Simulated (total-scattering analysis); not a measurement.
# Heating fcc Al: what happens to the pair distribution function

500 atoms of fcc Al were heated step by step at zero pressure. The method: classical molecular dynamics, MEAM Al-Si-Mg-Cu-Fe potential (Jelinek et al., Phys. Rev. B 85, 245102 (2012)). On the left stands the X-ray G(r) at three temperatures, each an average over 5.2 ps, on the right the mean square displacement along one direction. The run at 1240 K is left out, neither a sound crystal nor a full liquid.

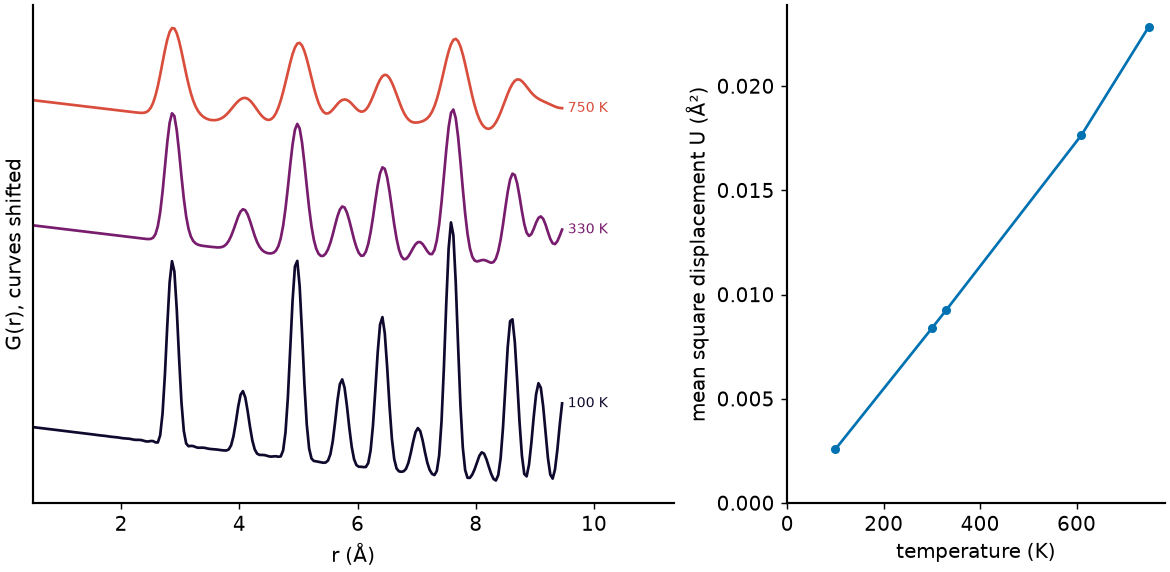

The peaks of G(r) are the distances between atoms; small ripples between them can come from the limited range of Q. Heating makes them wider and lower, since every atom swings further: U of Al grows from 0.0084 Å² at 300 K to 0.023 Å² at 750 K. Over that range T rises 2.5-fold and U 2.7-fold, in proportion, as for harmonic springs. The motion is classical, so U goes to zero with the temperature; real atoms keep their zero-point motion. None of the runs shown melted in its few picoseconds. A small perfect crystal without a surface can be heated well beyond its melting point before it melts.

Values given without a source come from calculations.

The run (LAMMPS, dynamics of 58001 steps in all, Al, 500 atoms) took 6.7 min on 1 thread of AMD EPYC 9R14 (Zen 4), shared host.
